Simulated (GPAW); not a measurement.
# NaH: electron bands

NaH in the cubic space group Fm3̄m, a = 4.773 Å. These bands were taken from an LDA calculation by GPAW (a plane-wave cutoff of 600 eV). Dots are the computed points. Zero is the top of the valence band.

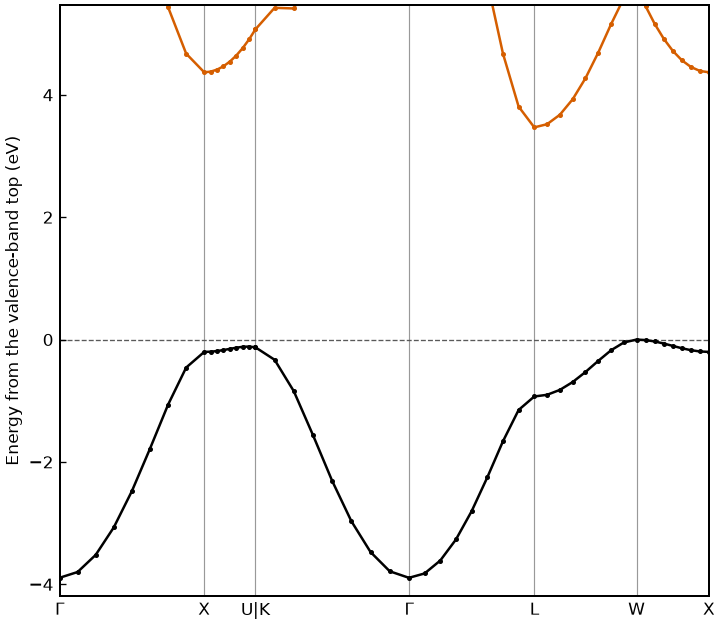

On the lines shown, the highest filled state is at W, the lowest empty one at L. The gap between them is 3.47 eV and indirect; the smallest vertical gap is 4.40 eV, at L. The uppermost valence band stands alone and spans 3.9 eV. Gaps from LDA tend to fall short of measured ones, often by a third or more.

| point | highest filled (eV) | lowest empty (eV) | difference (eV) |
| --- | --- | --- | --- |
| Γ | −3.89 | 10.72 | 14.61 |
| X | −0.20 | 4.37 | 4.57 |
| U | −0.13 | 5.07 | 5.20 |
| K | −0.13 | 5.07 | 5.20 |
| L | −0.93 | 3.47 | 4.40 |
| W | 0.00 | 5.78 | 5.78 |

Some of these levels lie outside the frame of the plot.

Wall times in the study that this comes from, which may hold more runs than are used here (GPAW, LDA, NaH, 2 atoms, cutoff 600 eV), all on 4 MPI ranks of Arm Neoverse V2, shared host:

| run | k-mesh | wall time |
| --- | --- | --- |
| SCF | 8×8×8 | 3.1 s |
| bands | – | 3.4 s |

Each time is that of one step. Some steps read the files of earlier runs, which need not all be listed here.
